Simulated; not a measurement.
# Energy along a hop: V_Al in Al₃GaN₄

An Al vacancy in Al₃GaN₄ (Pm), in a supercell of 64 atoms with charge −3. A path for an Al atom between two relaxed sites was found by the nudged elastic band method with three images, the highest of which climbs to the saddle (PBEsol). Points are images; the line only guides the eye.

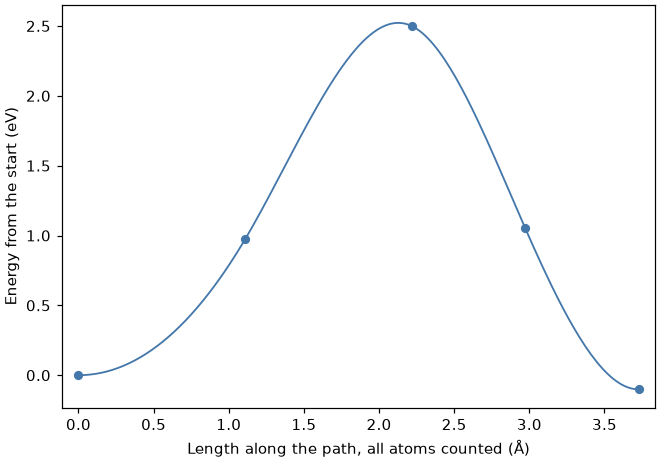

The barrier is 2.50 eV forwards and 2.60 eV back; the end lies 0.10 eV below the start. At the highest image the moving Al atom is 1.73 Å from its nearest neighbour, an N atom, against 1.80 Å at the start. With an assumed attempt frequency of 10¹³ per second, that means practically no hops at 300 K. Charged cells stand in a uniform background. The host's structure is taken as given; whether Al₃GaN₄ has it at room conditions isn't tested.

Unless a measurement is named, the values are calculated.

Cost of the run (nudged elastic band, PBEsol, Al23Ga8N32, 63 atoms, charge -3, k-mesh 1×1×1, cutoff 420 eV): 8.2 min of wall time on 4 threads of Arm Neoverse V1, shared host.
